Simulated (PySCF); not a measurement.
# CsI (SMILES [I][Cs]) at B2PLYP/def2-TZVP (core potential)

Aim: the vertical ionisation energy of CsI at B2PLYP/def2-TZVP (core potential), from 2 runs. 

The results are computed with PySCF 2.14.0.

6 further runs of the same task are left out: 6 set aside as unsound or not needed.

### Step 1. The structure to begin with

The species is CsI (2 atoms), meant as a singlet with charge 0. SMILES: `[I][Cs]`. The bond length is the measured one.

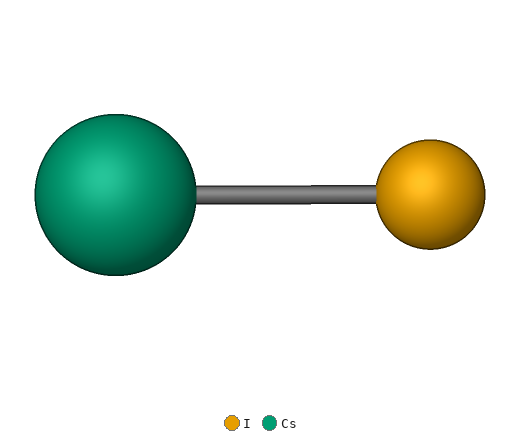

The structure, seen from a chosen angle (iodine amber, caesium teal).

### Step 2. The energy at B2PLYP/def2-TZVP (core potential)

File run.py:

```python
from pyscf import gto, dft, mp

mol = gto.Mole()
mol.atom = '''
I      0.000000     0.000000     0.000000
Cs     0.000000     0.000000     3.315192
'''
mol.ecp = 'def2-svp'
mol.max_memory = 1860
mol.charge = 0
mol.verbose = 4
mol.basis = 'def2-tzvp'
mol.build()

mf = dft.RKS(mol)
mf.xc = '0.53*HF + 0.47*B88, 0.73*LYP'
mf.grids.level = 5
mf.conv_tol = 1e-10
mf.kernel()
if not mf.converged:
    mf = mf.newton().run(mf.mo_coeff, mf.mo_occ)

pt = mp.MP2(mf, frozen=4).run()
e_tot = mf.e_tot + 0.27 * pt.e_corr
print('PT2 part  %.8f' % (0.27 * pt.e_corr))
print('E = %.10f Eh' % e_tot)
```

Run with:

```bash
$ OMP_NUM_THREADS=1 python run.py
```

Log:

```text
PySCF version 2.14.0

[INPUT] num. atoms = 2
[INPUT] num. electrons = 34
[INPUT] charge = 0
[INPUT] spin (= nelec alpha-beta = 2S) = 0
[INPUT] symmetry False subgroup None
[INPUT] Mole.unit = angstrom
[INPUT] Symbol           X                Y                Z      unit          X                Y                Z       unit  Magmom
[INPUT]  1 I      0.000000000000   0.000000000000   0.000000000000 AA    0.000000000000   0.000000000000   0.000000000000 Bohr   0.0
[INPUT]  2 Cs     0.000000000000   0.000000000000   3.315192000000 AA    0.000000000000   0.000000000000   6.264804930349 Bohr   0.0

nuclear repulsion = 35.9149251256036
number of shells = 27
number of NR pGTOs = 135
number of NR cGTOs = 79
basis = def2-tzvp
ecp = def2-svp

******** <class 'pyscf.dft.rks.RKS'> ********
method = RKS
initial guess = minao
damping factor = 0
level_shift factor = 0
DIIS = <class 'pyscf.scf.diis.CDIIS'>
diis_start_cycle = 1
diis_space = 8
diis_damp = 0
SCF conv_tol = 1e-10
SCF conv_tol_grad = None
SCF max_cycles = 50
direct_scf = True
direct_scf_tol = 1e-13
XC library pyscf.dft.libxc version 7.0.0
    S. Lehtola, C. Steigemann, M. J.T. Oliveira, and M. A.L. Marques.,  SoftwareX 7, 1–5 (2018)
XC functionals = 0.53*HF + 0.47*B88, 0.73*LYP
    A. D. Becke.,  Phys. Rev. A 38, 3098 (1988)
    C. Lee, W. Yang, and R. G. Parr.,  Phys. Rev. B 37, 785 (1988)
    B. Miehlich, A. Savin, H. Stoll, and H. Preuss.,  Chem. Phys. Lett. 157, 200 (1989)
radial grids:
    Treutler-Ahlrichs [JCP 102, 346 (1995); DOI:10.1063/1.469408] (M4) radial grids

becke partition: Becke, JCP 88, 2547 (1988); DOI:10.1063/1.454033
pruning grids: <function nwchem_prune>
grids dens level: 5
symmetrized grids: False
atomic radii adjust function: <function treutler_atomic_radii_adjust>
small_rho_cutoff = 0
Set gradient conv threshold to 1e-05
Initial guess from minao.
tot grids = 97280
init E= -271.420690274821
  HOMO = -1.05916051024276  LUMO = -0.45118823304898  gap/eV = 16.54377
cycle= 1 E= -315.984747708078  delta_E= -44.6  |g|= 3.03  |ddm|= 18.9
  HOMO = -0.00639024937551047  LUMO = 0.00819656070577146  gap/eV = 0.39693
cycle= 2 E= -311.222168938648  delta_E= 4.76  |g|=  3.1  |ddm|=    8
  HOMO = -0.620868101426248  LUMO = -0.206729839683039  gap/eV = 11.26928
cycle= 3 E= -317.123961882748  delta_E= -5.9  |g|= 0.948  |ddm|= 5.61
  HOMO = -0.291151940137254  LUMO = -0.0484474217274906  gap/eV = 6.60433
cycle= 4 E= -317.494444652397  delta_E= -0.37  |g|= 0.189  |ddm|= 1.75
  HOMO = -0.195910086532513  LUMO = -0.0358370283481912  gap/eV = 4.35581
cycle= 5 E= -317.513062684962  delta_E= -0.0186  |g|= 0.0812  |ddm|= 0.649
  HOMO = -0.225106811436164  LUMO = -0.033884226840847  gap/eV = 5.20343
cycle= 6 E= -317.514887420238  delta_E= -0.00182  |g|= 0.0131  |ddm|= 0.161
  HOMO = -0.226139736832453  LUMO = -0.0336353151054656  gap/eV = 5.23831
cycle= 7 E= -317.514925801742  delta_E= -3.84e-05  |g|= 0.0086  |ddm|= 0.0253
  HOMO = -0.227039418374628  LUMO = -0.0333283062837113  gap/eV = 5.27115
cycle= 8 E= -317.514938284285  delta_E= -1.25e-05  |g|= 0.000886  |ddm|= 0.00805
  HOMO = -0.226888551466703  LUMO = -0.0332656367804054  gap/eV = 5.26875
cycle= 9 E= -317.514938596854  delta_E= -3.13e-07  |g|= 0.00021  |ddm|= 0.00211
  HOMO = -0.22685712716562  LUMO = -0.0332786214257847  gap/eV = 5.26754
cycle= 10 E= -317.514938617817  delta_E= -2.1e-08  |g|= 3.86e-05  |ddm|= 0.000631
  HOMO = -0.226872092326154  LUMO = -0.033276210213562  gap/eV = 5.26801
cycle= 11 E= -317.514938619233  delta_E= -1.42e-09  |g|= 5.68e-06  |ddm|= 0.000141
  HOMO = -0.226872709837765  LUMO = -0.0332765347276398  gap/eV = 5.26802
cycle= 12 E= -317.514938619274  delta_E= -4.12e-11  |g|= 5.76e-07  |ddm|= 3.08e-05
  HOMO = -0.226872625179583  LUMO = -0.0332765490711306  gap/eV = 5.26802
Extra cycle  E= -317.514938619275  delta_E= -2.27e-13  |g|= 3.35e-07  |ddm|= 1.9e-06
converged SCF energy = -317.514938619275

******** <class 'pyscf.mp.mp2.RMP2'> ********
nocc = 13, nmo = 75
frozen orbitals 4
E(RMP2) = -318.211288340175  E_corr = -0.696349720900595
E(SCS-RMP2) = -318.13590969989  E_corr = -0.620971080615378
E_corr(same-spin) = -0.247671443613849
E_corr(oppo-spin) = -0.448678277286745
PT2 part  -0.18801442
E = -317.7029530439 Eh
```

Run time: 5.7 s. Hardware: 1 thread of AMD EPYC 7R43 (Zen 3), shared host; peak memory 0.36 GiB.

### Step 3. The doublet cation

File job.py:

```python
from pyscf import gto, dft, mp

mol = gto.Mole()
mol.atom = 'I 0.000000 0.000000 0.000000; Cs 0.000000 0.000000 3.315192'
mol.spin = 1
mol.max_memory = 1860
mol.verbose = 3
mol.basis = 'def2-tzvp'
mol.ecp = {'I': 'def2-svp', 'Cs': 'def2-svp'}
mol.charge = 1
mol.build()

myscf = dft.UKS(mol)
myscf.xc = '0.53*HF + 0.47*B88, 0.73*LYP'
myscf.grids.level = 5
myscf.conv_tol = 1e-10
myscf.kernel()
if not myscf.converged:
    myscf = myscf.newton().run(myscf.mo_coeff, myscf.mo_occ)

pt = mp.MP2(myscf, frozen=4).run()
energy = myscf.e_tot + 0.27 * pt.e_corr
print('PT2 part  %.8f' % (0.27 * pt.e_corr))
print(f'total energy: {energy:.8f} hartree')
```

Run with:

```bash
$ OMP_NUM_THREADS=1 python job.py
```

Log:

```text
WARN: HOMO -1.05916051024276 >= LUMO -1.05916051024275

WARN: HOMO -0.208040951527291 >= LUMO -0.207087566787299

WARN: HOMO -0.40661257356174 >= LUMO -0.407289322044657

converged SCF energy = -317.251189135776  <S^2> = 0.75445  2S+1 = 2.0044451
E(UMP2) = -317.905391354284  E_corr = -0.654202218507866
E(SCS-UMP2) = -317.834955424774  E_corr = -0.583766288997278
PT2 part  -0.17663460
total energy: -317.42782373 hartree
```

Wall time 9.3 s (1 thread of AMD EPYC 7R43 (Zen 3), shared host); peak memory 0.38 GiB.

### Step 4. What came out

At B2PLYP/def2-TZVP (core potential), 4 core orbitals frozen:

| quantity | value |
| --- | --- |
| singlet CsI: total energy | -317.70295 Eh |
| singlet CsI: dipole moment (SCF part) | 11.83 D |
| singlet CsI: HOMO energy (SCF part's orbitals) | -6.17 eV |
| singlet CsI: LUMO energy (SCF part's orbitals) | -0.91 eV |
| singlet CsI: HOMO–LUMO gap (SCF part's orbitals) | 5.27 eV |
| doublet cation: total energy | -317.42782 Eh |
| doublet cation: HOMO energy (SCF part's orbitals) (highest over α and β) | -13.00 eV |
| doublet cation: LUMO energy (SCF part's orbitals) (lowest over α and β) | -8.28 eV |
| doublet cation: ⟨S²⟩ | 0.754 |
| vertical ionisation energy (to the doublet cation) | 7.487 eV |

What this shows: The vertical ionisation energy comes to 7.49 eV (173 kcal/mol). The negative HOMO energy of the first species, 6.17 eV, lies 1.31 eV below that difference.
